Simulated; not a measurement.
# C₂HF₅O: a spread of methods and bases, part 2 of 2

Gaussian basis; the settings change from run to run. The steps go on from the part before.

## Step 7: PBE0-DH/cc-pVTZ-DK

Options: multiplicity 3, relativity set to scalar.

in.yaml

```yaml
crystal:
  periodic: [false, false, false]
  atoms:
    - {symbol: F, position_ang: [1.027642, -1.052648, 1.458194]}
    - {symbol: C, position_ang: [-0.034478, -0.971676, 0.650497]}
    - {symbol: F, position_ang: [-0.442267, -2.208516, 0.377967]}
    - {symbol: O, position_ang: [0.350542, -0.403317, -0.554106]}
    - {symbol: C, position_ang: [0.075730, 0.912460, -0.724494]}
    - {symbol: F, position_ang: [0.620214, 1.666261, 0.229339]}
    - {symbol: F, position_ang: [0.560558, 1.273992, -1.891736]}
    - {symbol: F, position_ang: [-1.238606, 1.148175, -0.709365]}
    - {symbol: H, position_ang: [-0.830834, -0.411030, 1.146606]}
basis:
  gaussian: {orbitals: cc-pVTZ-DK}
magnetization: {spin_polarized: true, initial_magnetization: 2}
hamiltonian: {xc: {name: PBE0-DH}, pseudopotentials: {relativity: scalar}}
```

Command:

```console
$ dft run in.yaml --threads 4 --pin off --events-out ev --progress --plain --max-ram 11315MiB
```

The program printed, cut to the lines that bear on the results:

```text
Functional definition: PBE0-DH
  name "PBE0-DH"
  cite "Brémond & Adamo, J. Chem. Phys. 135, 024106 (2011) doi:10.1063/1.3604569"
  cite "Perdew, Burke & Ernzerhof, Phys. Rev. Lett. 77, 3865 (1996) doi:10.1103/PhysRevLett.77.3865"
[...]
1594 factors; integrals over basis functions are off by at most 9.4e-4 eV
[...]
a density is far from that of the atoms, so the factors are made again for it
1628 factors; integrals over basis functions are off by at most 9.2e-4 eV
[...]
mean field -17707.03317838 eV, -650.7214670473 hartree, gradient 1.7e-6 eV, S^2 2.007807; 5 other end points of the search recorded, 0 dependent functions left out
8 core orbitals not correlated: weight in the atoms' cores, before any rotation towards them, 1.000 or more for the frozen orbitals, at most 0.000 for the correlated occupied ones
reference -17707.03319172 eV, -650.7214675376 hartree; 26, 24 occupied and 220, 222 virtual orbitals, 1628 factors
second order -59.20229088 eV of doubles, -0.00000000 eV of singles
Total energy: -17714.43347808 eV, -650.9934230452 hartree
Relativity: scalar
```

Wall time 47 s (4 threads of Arm Neoverse V2, shared host); peak memory 0.95 GiB.

⟨S²⟩ 2.008.

## Step 8: r2SCAN0/x2c-TZVPPall

This run has charge +1, multiplicity 2, coordinates scaled by 1.05, density fitting with cc-pVTZ-jkfit, D4 dispersion, the search for lower states set to off.

in.yaml

```yaml
crystal:
  periodic: [false, false, false]
  atoms:
    - {symbol: F, position_ang: [1.079024, -1.105281, 1.531103]}
    - {symbol: C, position_ang: [-0.036202, -1.020260, 0.683022]}
    - {symbol: F, position_ang: [-0.464381, -2.318942, 0.396865]}
    - {symbol: O, position_ang: [0.368070, -0.423483, -0.581812]}
    - {symbol: C, position_ang: [0.079517, 0.958083, -0.760719]}
    - {symbol: F, position_ang: [0.651225, 1.749574, 0.240806]}
    - {symbol: F, position_ang: [0.588586, 1.337692, -1.986323]}
    - {symbol: F, position_ang: [-1.300537, 1.205584, -0.744833]}
    - {symbol: H, position_ang: [-0.872376, -0.431582, 1.203936]}
basis:
  gaussian: {orbitals: x2c-TZVPPall, fitting: {mean_field: cc-pVTZ-jkfit}}
total_charge: 1
magnetization: {spin_polarized: true, initial_magnetization: 1}
hamiltonian: {xc: {name: r2SCAN0}, dispersion: d4}
scf: {lower_state_search: off}
output: {forces: true}
```

The command is unchanged.

The program printed, cut to the lines that bear on the results:

```text
Functional definition: r2SCAN0
  name "r2SCAN0"
  cite "Bursch, Neugebauer, Ehlert & Grimme, J. Chem. Phys. 156, 134105 (2022) doi:10.1063/5.0086040"
  cite "Furness, Kaplan, Ning, Perdew & Sun, J. Phys. Chem. Lett. 11, 8208 (2020) doi:10.1021/acs.jpclett.0c02405"
  cite "Furness, Kaplan, Ning, Perdew & Sun, J. Phys. Chem. Lett. 11, 9248 (2020) doi:10.1021/acs.jpclett.0c03077"
  parent r2scan
[...]
662 factors; integrals over basis functions are off by at most 8.4e-1 eV
[...]
mean field -17719.59186988 eV, -651.1829904474 hartree, gradient 1.7e-6 eV, S^2 0.758212; 0 other end points of the search recorded, 0 dependent functions left out
[...]
reference -17719.59187511 eV, -651.1829906396 hartree; 33, 32 occupied and 229, 230 virtual orbitals, 662 factors
Total energy: -17719.63465235 eV, -651.1845626741 hartree
Relativity: scalar
Atom 0 at     1.079024    -1.105281     1.531103 Å, force    -2.756071     0.658556    -3.112316 eV/Å
Atom 1 at    -0.036202    -1.020260     0.683022 Å, force    -0.260145    -3.789111     3.904020 eV/Å
Atom 2 at    -0.464381    -2.318942     0.396865 Å, force     1.493597     4.199480     0.164720 eV/Å
Atom 3 at     0.368070    -0.423483    -0.581812 Å, force    -0.093566    -0.285500     0.413216 eV/Å
Atom 4 at     0.079517     0.958083    -0.760719 Å, force    -0.771007     6.745116    -1.699625 eV/Å
Atom 5 at     0.651225     1.749574     0.240806 Å, force    -1.456484    -3.280211    -2.730027 eV/Å
Atom 6 at     0.588586     1.337692    -1.986323 Å, force    -1.488096    -1.777867     4.005596 eV/Å
Atom 7 at    -1.300537     1.205584    -0.744833 Å, force     4.134560    -1.813743     0.099068 eV/Å
Atom 8 at    -0.872376    -0.431582     1.203936 Å, force     1.197211    -0.656720    -1.044652 eV/Å
Dipole moment:    -0.199780    -0.153266     0.157608 e Å
Checks for a lower state left out: stability, starts, cluster_reference, orbital_swaps, neighbouring_geometries, increment
```

Wall time 14 s (4 threads of Arm Neoverse V2, shared host); peak memory 0.7 GiB.

Largest force 6.999 eV/Å, ⟨S²⟩ 0.758.

## Step 9: PBE/def2-TZVPD

Set apart from the defaults: atoms shaken by 0.15 Å, D4 dispersion.

in.yaml

```yaml
crystal:
  periodic: [false, false, false]
  atoms:
    - {symbol: F, position_ang: [1.109697, -0.968359, 1.619451]}
    - {symbol: C, position_ang: [-0.167327, -0.931946, 1.023403]}
    - {symbol: F, position_ang: [-0.548119, -2.195668, 0.664731]}
    - {symbol: O, position_ang: [0.306296, -0.741717, -0.492895]}
    - {symbol: C, position_ang: [0.314381, 0.997914, -0.831992]}
    - {symbol: F, position_ang: [0.758711, 1.403467, 0.166802]}
    - {symbol: F, position_ang: [0.351770, 1.142778, -1.916493]}
    - {symbol: F, position_ang: [-1.201034, 1.141938, -0.692712]}
    - {symbol: H, position_ang: [-0.814848, -0.438390, 1.056833]}
basis:
  gaussian: {orbitals: def2-TZVPD}
hamiltonian: {xc: {name: PBE}, dispersion: d4}
output: {forces: true}
```

Launched as before.

The program printed, cut to the lines that bear on the results:

```text
Functional definition: PBE
  name "PBE"
  cite "Perdew, Burke & Ernzerhof, Phys. Rev. Lett. 77, 3865 (1996) doi:10.1103/PhysRevLett.77.3865"
  parent pbe
[...]
1568 factors; their error is unknown
[...]
mean field -17703.84401353 eV, -650.6042674008 hartree, gradient 7.2e-6 eV, S^2 0.000000; 0 other end points of the search recorded, 0 dependent functions left out
[...]
reference -17703.84407805 eV, -650.6042697719 hartree; 33, 33 occupied and 290, 290 virtual orbitals, 1568 factors
Total energy: -17704.01021748 eV, -650.6103752832 hartree
Atom 0 at     1.109697    -0.968359     1.619451 Å, force    -2.839009     0.490079     1.058197 eV/Å
Atom 1 at    -0.167327    -0.931946     1.023403 Å, force    21.380281   -15.921257    -8.826256 eV/Å
Atom 2 at    -0.548119    -2.195668     0.664731 Å, force    -0.721559    -0.705624     2.810358 eV/Å
Atom 3 at     0.306296    -0.741717    -0.492895 Å, force     0.015176     4.398503     0.532335 eV/Å
Atom 4 at     0.314381     0.997914    -0.831992 Å, force   -11.235627   -12.848292    11.118580 eV/Å
Atom 5 at     0.758711     1.403467     0.166802 Å, force     5.587889     5.860431     6.614454 eV/Å
Atom 6 at     0.351770     1.142778    -1.916493 Å, force     4.895088     3.877772   -17.817888 eV/Å
Atom 7 at    -1.201034     1.141938    -0.692712 Å, force     0.164736     0.631090     1.272853 eV/Å
Atom 8 at    -0.814848    -0.438390     1.056833 Å, force   -17.246975    14.217298     3.237367 eV/Å
Dipole moment:     0.203333     0.654726     0.009736 e Å
```

Run time: 4.8 s. Hardware: 4 threads of Arm Neoverse V2, shared host; peak memory 0.53 GiB.

Largest force 28.080 eV/Å, dipole 3.29 D.

## Step 10: r2SCAN0/def2-mTZVP

This run has coordinates scaled by 0.92, density fitting with def2-universal-jkfit, D3(BJ) dispersion.

in.yaml

```yaml
crystal:
  periodic: [false, false, false]
  atoms:
    - {symbol: F, position_ang: [0.945430, -0.968437, 1.341538]}
    - {symbol: C, position_ang: [-0.031720, -0.893942, 0.598457]}
    - {symbol: F, position_ang: [-0.406886, -2.031835, 0.347730]}
    - {symbol: O, position_ang: [0.322499, -0.371052, -0.509778]}
    - {symbol: C, position_ang: [0.069672, 0.839463, -0.666535]}
    - {symbol: F, position_ang: [0.570597, 1.532960, 0.210992]}
    - {symbol: F, position_ang: [0.515714, 1.172073, -1.740397]}
    - {symbol: F, position_ang: [-1.139518, 1.056321, -0.652615]}
    - {symbol: H, position_ang: [-0.764367, -0.378148, 1.054877]}
basis:
  gaussian: {orbitals: def2-mTZVP, fitting: {mean_field: def2-universal-jkfit}}
hamiltonian: {xc: {name: r2SCAN0}, dispersion: d3bj}
```

The command is unchanged.

The program printed, cut to the lines that bear on the results:

```text
Warning: the engine holds no damping parameters fitted to this dispersion correction and functional, so the run takes those fitted to r2scan0 beside the three-body term, which d3bj leaves out (hamiltonian.dispersion, under Limitations)
Functional definition: r2SCAN0
  name "r2SCAN0"
  cite "Bursch, Neugebauer, Ehlert & Grimme, J. Chem. Phys. 156, 134105 (2022) doi:10.1063/5.0086040"
  cite "Furness, Kaplan, Ning, Perdew & Sun, J. Phys. Chem. Lett. 11, 8208 (2020) doi:10.1021/acs.jpclett.0c02405"
  cite "Furness, Kaplan, Ning, Perdew & Sun, J. Phys. Chem. Lett. 11, 9248 (2020) doi:10.1021/acs.jpclett.0c03077"
  parent r2scan
[...]
630 factors; integrals over basis functions are off by at most 1.6e0 eV
[...]
mean field -17716.26179509 eV, -651.0606124560 hartree, gradient 4.7e-5 eV, S^2 0.000000; 0 other end points of the search recorded, 0 dependent functions left out
reference -17716.26180012 eV, -651.0606126409 hartree; 33, 33 occupied and 127, 127 virtual orbitals, 630 factors
Total energy: -17716.30590187 eV, -651.0622333502 hartree
```

It took 3.2 s on 4 threads of Arm Neoverse V2, shared host; peak memory 0.29 GiB.

## Step 11: The runs in one table

```csv
level,charge,multiplicity,geometry,functions,energy (eV),time
PBE-QIDH/x2c-TZVPPall,0,1,relaxed,262,-17724.419,5 s
B2GP-PLYP/cc-pVTZ,-1,2,scaled,254,-17708.989,79 s
SVWN5/6-31G,0,1,relaxed,74,-17597.992,0.75 s
B3LYP/cc-pVDZ,0,1,relaxed,117,-17722.401,4.4 s
LC-wPBE/pcseg-2,0,1,relaxed,254,-17719.934,3.6 s
PBE0-DH/cc-pVTZ-DK,0,3,relaxed,254,-17714.433,47 s
r2SCAN0/x2c-TZVPPall,1,2,scaled,262,-17719.635,14 s
PBE/def2-TZVPD,0,1,shaken,323,-17704.010,4.8 s
r2SCAN0/def2-mTZVP,0,1,scaled,160,-17716.306,3.2 s
```

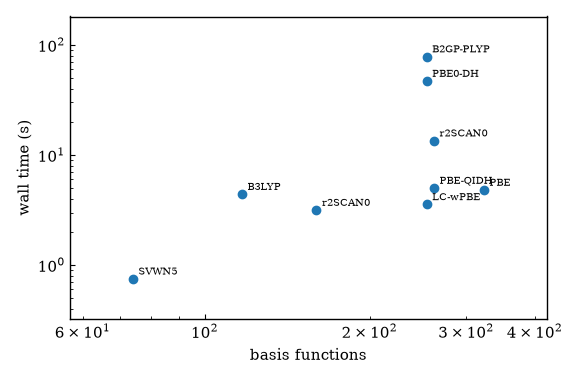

Wall time against the number of basis functions (shared host).

## Step 12: What came out

The summary covers parts 1 to 2.

```
                                         quantity                    value
                                             runs                        9
                                         quickest      SVWN5/6-31G, 0.75 s
                                          slowest  B2GP-PLYP/cc-pVTZ, 79 s
spread of total energies, same state and geometry                 126.4 eV
```

What this shows: B2GP-PLYP/cc-pVTZ took 105 times as long as SVWN5/6-31G. The jobs differ in tasks and options as well as level. The totals spread over 126 eV; they can't be compared across methods or bases. At the PBE0-D4/def2-TZVP geometry and in the same state, the sound runs without point charges leave forces up to 0.14 eV/Å (LC-wPBE/pcseg-2), against 28.1 eV/Å where the atoms were moved.
